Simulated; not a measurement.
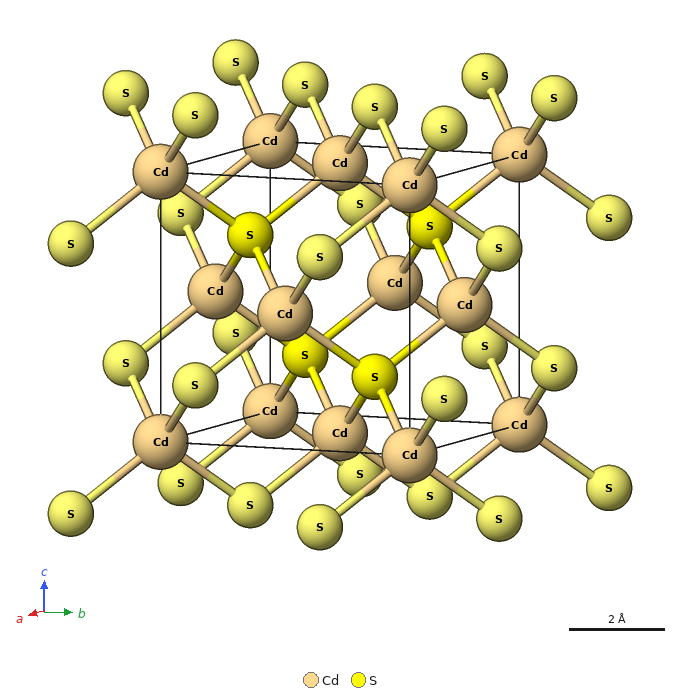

The structure as given in the input (ball-and-stick view of the cell 4 times as large as that of the calculation, set on its symmetry axes, seen slightly off an axis; neighbours outside the cell are drawn fainter). An atom can appear more than once, as a periodic image.

## Run report: CdS, phonon calculation (part 1 of 2)

The run: phonon calculation of CdS (F-43m, 2 atoms in the cell). Method and program: DFT, PBEsol, plane waves, PAW, no spin polarisation.

The structure derives from an entry of the Crystallography Open Database.

## Input
```yaml
crystal:
  lattice:
    - [0.0, 2.88286208662, 2.88286208662]
    - [2.88286208662, 0.0, 2.88286208662]
    - [2.88286208662, 2.88286208662, 0.0]
  atoms:
    - { symbol: Cd, position: [0.0, 0.0, 0.0] }
    - { symbol: S, position: [0.75, 0.75, 0.75] }
kpoints:
  mp_grid: { grid: [6, 6, 6] }
scf:
  occupations: { method: fixed }
  eigensolver: { kind: davidson }
hamiltonian:
  xc: pbesol
  pseudopotentials: { kind: paw }
phonons:
  qmesh: [2, 2, 2]
  qpath:
    path:
      - [0.0, 0.0, 0.0]
      - [-0.5, -0.5, 0.0]
      - [-0.375, -0.375, 0.25]
      - [-0.375, 0.0, 0.375]
      - [0.0, 0.0, 0.0]
      - [0.0, 0.0, 0.5]
      - [-0.5, -0.25, 0.25]
      - [-0.5, -0.5, 0.0]
    npoints: 6
  temperatures: { t_min: 0, t_max: 1000, t_step: 100 }
basis:
  ecutrho_ratio: 12
```

Hardware: 1 thread of Arm Neoverse V1, 24 GiB of memory available, shared host.

Launched with:
```bash
dft run input.yaml --threads 1 --pin off --max-ram 3072MiB --backend cpu --events-out ev --progress --plain --runs-dir out
```

## Output
```
Warning: phonons: the dynamical matrix that this run interpolates holds no multipole term above the dipole-dipole one, and a site of this crystal is no centre of inversion, so its interpolated transverse optical and acoustic branches and sound speeds can stay off near Gamma, and the density of states and the thermodynamics with them. What a run solves at a wave vector of phonons.qpoints, Gamma apart, where the deck admits one, is free of this, and under fd what a larger phonons.supercell samples
Engine: dft, aarch64-unknown-linux-gnu
Pseudopotentials: kind: paw
Pseudopotential: Cd, paw, valence charge 20, recommended cutoff 420 eV (normal), Cd.paw
Pseudopotential: S, paw, valence charge 6, recommended cutoff 420 eV (normal), S.paw
Functional definition: PBEsol
  exchange = pbesol_x
  correlation = pbesol_c
davidson cushion auto → on  (no smearing: the cushion is to keep the highest requested band from converging to the state above it; pin scf.eigensolver.cushion to override)
Crystal: 4 atoms, lattice volume = 95.837 Å³
Basis set: ecut = 420 eV, 1875 PW (Γ), FFT grids on a1, a2, −a1+a2+a3, exchange–correlation on 96×96×144 points (8 copies of the dense FFT grid, shifted against one another)
Bands: 32, of which v1, the nominal top of the filled ones, is band 26 counted from 1 (25 counted from 0)
Symmetry: 16 space group operations
k-points: 20 of 108 (time reversal used)
Non-local potential: Cd, projectors of the file, l = 0: 3, l = 1: 2, l = 2: 2, l = 3: 1
Non-local potential: S, projectors of the file, l = 0: 2, l = 1: 2, l = 2: 2
PAW form: soft (Blöchl's): semilocal exchange-correlation on the pseudo side does not see the compensation charge
PAW frozen core: Cd, regenerated for the run's functional, and the local potential with it (the file was generated under x = pbe(κ = 0.804, μ = 0.2195149727645171), c = pbe(β = 0.06672455060314922))
PAW frozen core: S, regenerated for the run's functional, and the local potential with it (the file was generated under x = pbe(κ = 0.804, μ = 0.2195149727645171), c = pbe(β = 0.06672455060314922))
PAW one-centre angular grid: Cd, 590 points (default); XC on 64 Gauss nodes
PAW one-centre angular grid: S, 110 points (default); XC on 64 Gauss nodes
Initial density: handed on by an earlier stage of this run
Initial wavefunctions: those handed on with the density
Functional: x = pbesol(κ = 0.804, μ = 0.12345679012345678), c = pbesol(β = 0.046)
SCF iter   1: F=—  HF=-18140.422888 eV  |F-HF|=—  |Δ(HF+E_count)|=         —  Δρ=7.99e-8  dr2=4.35e-12  ethr=1.48e-12 (applied; sched 1.20e-12)  ⟨swp⟩=2.0  Hψ=1420  notcnv=0
preconditioner: auto → Resta (q_TF=auto, 2.464 Å⁻¹)  ε∞=4.8  [insulator: Δε(μ)=1.071 eV  Ē_g=11.747 eV  n_scr=28 (ndim 8)  ℏωp=22.8 eV  f_vac=0.112  ε∞_Penn≈4.8]
SCF iter   2: F=-18140.422888 eV  HF=-18140.422888 eV  |F-HF|=7.28e-12  |Δ(HF+E_count)|=  3.64e-12  Δρ=3.65e-8  dr2=6.86e-13  ethr=1.48e-12 (applied; sched 1.00e-12)  ⟨swp⟩=2.0  Hψ=1420  notcnv=0
SCF 1 converged in 2 iterations: F = -18140.422888 eV  dr2 = 6.86e-13
  Residual-converged pass: ⟨swp⟩=3.0  Hψ=1602  notcnv=0  reapply=8  max |occ|·‖R‖ = 1.7e-7 eV (tolerance 1.7e-7 eV)  dr2=5.95e-13  dr2_onsite=8.56e-14  max |Δocc| = 0.0e0
  greatest PAW one-centre occupation: 1.000 electrons in one spin orbital (limit 2), on the Cd atom at site 2 (counted from 0), in its partial waves of l = 0
Crystal: 2 atoms, lattice volume = 47.918 Å³
Basis set: ecut = 420 eV, 941 PW (Γ)
Bands: 17, of which v1, the nominal top of the filled ones, is band 13 counted from 1 (12 counted from 0)
Symmetry: 24 space group operations
k-points: 46 of 216 (irreducible under 4 space group operations, time reversal used)
Initial density: read from a saved state, or passed on in memory by an earlier SCF of this step, an earlier step, the calling program or the single point that the run made first
Initial wavefunctions: pseudopotential atomic-orbital guess
iter 1 solved again at ethr=3.51e-6 eV; its pass at ethr=1.00e-1 eV (dr2=9.12e-4 eV) is discarded
SCF iter   1: F=—  HF=-9070.211443 eV  |F-HF|=—  |Δ(HF+E_count)|=         —  Δρ=7.12e-6  dr2=1.70e-8  ethr=3.51e-6  ⟨swp⟩=6.6  Hψ=6406  notcnv=0
eigensolver tolerance schedule: the retry pair's looser diagonalisation over-reported the residual by 53755.96 of it (diagonalisation noise at an unbounded share of the residual, at the tolerance the schedule requests for it); recorded, not acted on — ethr = c·dr2/N_el stays at c = 1.0e-1
preconditioner: auto → none  [insulator: Δε(μ)=1.071 eV  Ē_g=12.416 eV  n_scr=14 (ndim 8)  ℏωp=22.8 eV  f_vac=0.112  ε∞_Penn≈4.4]
SCF iter   2: F=—  HF=-9070.211444 eV  |F-HF|=—  |Δ(HF+E_count)|=   1.17e-6  Δρ=6.18e-6  dr2=2.05e-8  ethr=6.53e-11  ⟨swp⟩=6.6  Hψ=4155  notcnv=0
SCF iter   3: F=—  HF=-9070.211444 eV  |F-HF|=—  |Δ(HF+E_count)|=   6.26e-9  Δρ=3.05e-6  dr2=3.50e-9  ethr=6.53e-11  ⟨swp⟩=3.0  Hψ=1904  notcnv=0
SCF iter   4: F=—  HF=-9070.211444 eV  |F-HF|=—  |Δ(HF+E_count)|=  8.28e-10  Δρ=2.03e-6  dr2=1.38e-9  ethr=1.35e-11  ⟨swp⟩=2.1  Hψ=1751  notcnv=0
SCF iter   5: F=—  HF=-9070.211444 eV  |F-HF|=—  |Δ(HF+E_count)|=  2.20e-10  Δρ=1.57e-6  dr2=8.23e-10  ethr=5.32e-12  ⟨swp⟩=2.0  Hψ=1748  notcnv=0
SCF iter   6: F=—  HF=-9070.211444 eV  |F-HF|=—  |Δ(HF+E_count)|=  1.93e-10  Δρ=1.03e-6  dr2=3.51e-10  ethr=3.17e-12  ⟨swp⟩=2.0  Hψ=1748  notcnv=0
SCF iter   7: F=—  HF=-9070.211444 eV  |F-HF|=—  |Δ(HF+E_count)|=  6.91e-11  Δρ=7.55e-7  dr2=1.89e-10  ethr=1.35e-12  ⟨swp⟩=2.0  Hψ=1748  notcnv=0
SCF iter   8: F=-9070.211444 eV  HF=-9070.211444 eV  |F-HF|=2.00e-11  |Δ(HF+E_count)|=  6.55e-11  Δρ=2.68e-7  dr2=2.36e-11  ethr=1.00e-12  ⟨swp⟩=2.7  Hψ=1802  notcnv=0
SCF 2 converged in 8 iterations: F = -9070.211444 eV  dr2 = 2.36e-11
  greatest PAW one-centre occupation: 1.000 electrons in one spin orbital (limit 2), on the Cd atom at site 0 (counted from 0), in its partial waves of l = 0
NSCF: frozen V_eff on 2 k-points
DFPT response loops at Γ: preconditioner auto → none (the input reference at scf.mixing.eps_inf says where Resta's filter doesn't serve); β = 0.50; Broyden in place of MSR1
── the response to a field inside a basis, on 8×8×8 k-points: an SCF that follows is theirs, and a resumed run solves both again ──
Bands: 14, of which v1, the nominal top of the filled ones, is band 13 counted from 1 (12 counted from 0)
k-points: 60
Initial wavefunctions: pseudopotential atomic-orbital guess (no wavefunctions were taken with the density)
Eigensolver: Dense (60 Hₖ)
SCF iter   1: F=—  HF=-9070.212021 eV  |F-HF|=—  |Δ(HF+E_count)|=         —  Δρ=2.68e-4  dr2=1.72e-5  ethr=1.00e-1
preconditioner: auto → none  [insulator: Δε(μ)=1.158 eV  Ē_g=10.111 eV  n_scr=14 (ndim 8)  ℏωp=22.8 eV  f_vac=0.112  ε∞_Penn≈6.1]
SCF iter   2: F=—  HF=-9070.212019 eV  |F-HF|=—  |Δ(HF+E_count)|=   1.91e-6  Δρ=1.20e-4  dr2=1.48e-6  ethr=6.63e-8
SCF iter   3: F=—  HF=-9070.212020 eV  |F-HF|=—  |Δ(HF+E_count)|=   9.37e-7  Δρ=5.02e-5  dr2=2.91e-7  ethr=5.68e-9
SCF iter   4: F=-9070.212020 eV  HF=-9070.212020 eV  |F-HF|=4.10e-8  |Δ(HF+E_count)|=   3.08e-7  Δρ=9.92e-6  dr2=4.54e-8  ethr=1.12e-9
SCF 1 converged in 4 iterations: F = -9070.212020 eV  dr2 = 4.54e-8
DFPT response loops at Γ: mixed as the last ones told, above
Symmetry: 1 space group operations
k-points: 56 of 108 (time reversal used)
iter 1 solved again at ethr=1.88e-8 eV; its pass at ethr=1.00e-1 eV (dr2=9.79e-6 eV) is discarded
SCF iter   1: F=—  HF=-18140.422870 eV  |F-HF|=—  |Δ(HF+E_count)|=         —  Δρ=1.01e-4  dr2=4.24e-6  ethr=1.88e-8  ⟨swp⟩=6.9  Hψ=13323  notcnv=0  defer=90  reapply=56
SCF iter   2: F=—  HF=-18140.422869 eV  |F-HF|=—  |Δ(HF+E_count)|=   6.99e-7  Δρ=5.28e-5  dr2=9.83e-7  ethr=8.16e-9  ⟨swp⟩=3.2  Hψ=4124  notcnv=0  defer=30
iter 3 solved again at ethr=1.24e-10 eV; its pass at ethr=1.89e-9 eV (dr2=6.43e-8 eV) is discarded
SCF iter   3: F=—  HF=-18140.422869 eV  |F-HF|=—  |Δ(HF+E_count)|=   1.32e-7  Δρ=7.32e-6  dr2=6.45e-8  ethr=1.24e-10  ⟨swp⟩=2.7  Hψ=8916  notcnv=0  defer=2
SCF iter   4: F=—  HF=-18140.422869 eV  |F-HF|=—  |Δ(HF+E_count)|=   1.03e-9  Δρ=2.24e-6  dr2=6.36e-9  ethr=1.24e-10  ⟨swp⟩=3.1  Hψ=4828  notcnv=0  defer=1
SCF iter   5: F=—  HF=-18140.422869 eV  |F-HF|=—  |Δ(HF+E_count)|=  7.86e-10  Δρ=8.01e-7  dr2=8.44e-10  ethr=1.22e-11  ⟨swp⟩=3.0  Hψ=4645  notcnv=0
SCF iter   6: F=—  HF=-18140.422869 eV  |F-HF|=—  |Δ(HF+E_count)|=  4.80e-10  Δρ=3.15e-7  dr2=1.01e-10  ethr=1.98e-12 (applied; sched 1.62e-12)  ⟨swp⟩=3.7  Hψ=5175  notcnv=0
SCF iter   7: F=-18140.422869 eV  HF=-18140.422869 eV  |F-HF|=3.64e-12  |Δ(HF+E_count)|=  1.46e-11  Δρ=5.96e-8  dr2=5.78e-12  ethr=1.54e-12 (applied; sched 1.00e-12)  ⟨swp⟩=2.8  Hψ=4051  notcnv=0
SCF 2 converged in 7 iterations: F = -18140.422869 eV  dr2 = 5.78e-12
  Residual-converged pass: ⟨swp⟩=4.0  Hψ=6418  notcnv=0  max |occ|·‖R‖ = 7.7e-9 eV (tolerance 1.0e-8 eV)  dr2=5.95e-12  dr2_onsite=1.46e-13  max |Δocc| = 0.0e0
iter 1 solved again at ethr=5.99e-7 eV; its pass at ethr=1.00e-1 eV (dr2=3.11e-4 eV) is discarded
SCF iter   1: F=—  HF=-18140.422866 eV  |F-HF|=—  |Δ(HF+E_count)|=         —  Δρ=7.37e-5  dr2=3.19e-6  ethr=5.99e-7  ⟨swp⟩=5.8  Hψ=8389  notcnv=0  defer=67
SCF iter   2: F=—  HF=-18140.422866 eV  |F-HF|=—  |Δ(HF+E_count)|=   4.30e-8  Δρ=4.12e-5  dr2=1.07e-6  ethr=6.14e-9  ⟨swp⟩=4.3  Hψ=4590  notcnv=0  defer=32
iter 3 solved again at ethr=4.94e-11 eV; its pass at ethr=2.06e-9 eV (dr2=2.57e-8 eV) is discarded
SCF iter   3: F=—  HF=-18140.422865 eV  |F-HF|=—  |Δ(HF+E_count)|=   1.22e-7  Δρ=5.77e-6  dr2=2.56e-8  ethr=4.94e-11  ⟨swp⟩=3.8  Hψ=9373  notcnv=0  defer=7
SCF iter   4: F=—  HF=-18140.422865 eV  |F-HF|=—  |Δ(HF+E_count)|=  6.15e-10  Δρ=2.15e-6  dr2=4.20e-9  ethr=4.91e-11  ⟨swp⟩=3.0  Hψ=4839  notcnv=0
SCF iter   5: F=—  HF=-18140.422865 eV  |F-HF|=—  |Δ(HF+E_count)|=   1.23e-9  Δρ=6.82e-7  dr2=3.79e-10  ethr=8.09e-12  ⟨swp⟩=3.0  Hψ=5127  notcnv=0
SCF iter   6: F=—  HF=-18140.422865 eV  |F-HF|=—  |Δ(HF+E_count)|=  2.62e-10  Δρ=3.04e-7  dr2=6.43e-11  ethr=1.94e-12 (applied; sched 1.00e-12)  ⟨swp⟩=3.0  Hψ=5085  notcnv=0
SCF iter   7: F=-18140.422865 eV  HF=-18140.422865 eV  |F-HF|=0.00e0  |Δ(HF+E_count)|=  7.28e-12  Δρ=5.51e-8  dr2=2.55e-12  ethr=1.48e-12 (applied; sched 1.00e-12)  ⟨swp⟩=2.0  Hψ=3976  notcnv=0
SCF 3 converged in 7 iterations: F = -18140.422865 eV  dr2 = 2.55e-12
  Residual-converged pass: ⟨swp⟩=4.0  Hψ=6193  notcnv=0  max |occ|·‖R‖ = 8.2e-9 eV (tolerance 1.0e-8 eV)  dr2=2.26e-12  dr2_onsite=1.83e-13  max |Δocc| = 0.0e0
Basis set: ecut = 420 eV, 1901 PW (Γ), FFT grids on a1, a2, −a2+a3, exchange–correlation on 96×96×180 points (8 copies of the dense FFT grid, shifted against one another)
Symmetry: 12 space group operations
k-points: 16 of 108 (time reversal used)
SCF iter   1: F=—  HF=-18140.422888 eV  |F-HF|=—  |Δ(HF+E_count)|=         —  Δρ=8.71e-8  dr2=5.38e-12  ethr=1.48e-12 (applied; sched 1.20e-12)  ⟨swp⟩=2.0  Hψ=1136  notcnv=0
preconditioner: auto → Resta (q_TF=auto, 2.464 Å⁻¹)  ε∞=4.8  [insulator: Δε(μ)=1.071 eV  Ē_g=11.722 eV  n_scr=28 (ndim 8)  ℏωp=22.8 eV  f_vac=0.112  ε∞_Penn≈4.8]
SCF iter   2: F=-18140.422888 eV  HF=-18140.422888 eV  |F-HF|=3.64e-12  |Δ(HF+E_count)|=  3.64e-12  Δρ=4.02e-8  dr2=9.20e-13  ethr=1.48e-12 (applied; sched 1.00e-12)  ⟨swp⟩=2.0  Hψ=1136  notcnv=0
SCF 4 converged in 2 iterations: F = -18140.422888 eV  dr2 = 9.20e-13
  Residual-converged pass: ⟨swp⟩=3.0  Hψ=1330  notcnv=0  reapply=6  max |occ|·‖R‖ = 1.7e-7 eV (tolerance 1.7e-7 eV)  dr2=7.65e-13  dr2_onsite=1.04e-13  max |Δocc| = 0.0e0
Symmetry: 2 space group operations
k-points: 34 of 108 (time reversal used)
iter 1 solved again at ethr=1.88e-8 eV; its pass at ethr=1.00e-1 eV (dr2=9.78e-6 eV) is discarded
```

Run time: the run behind this took 2.4 min of wall time on one thread of Arm Neoverse V1. The machine was shared, and the program was a development build.
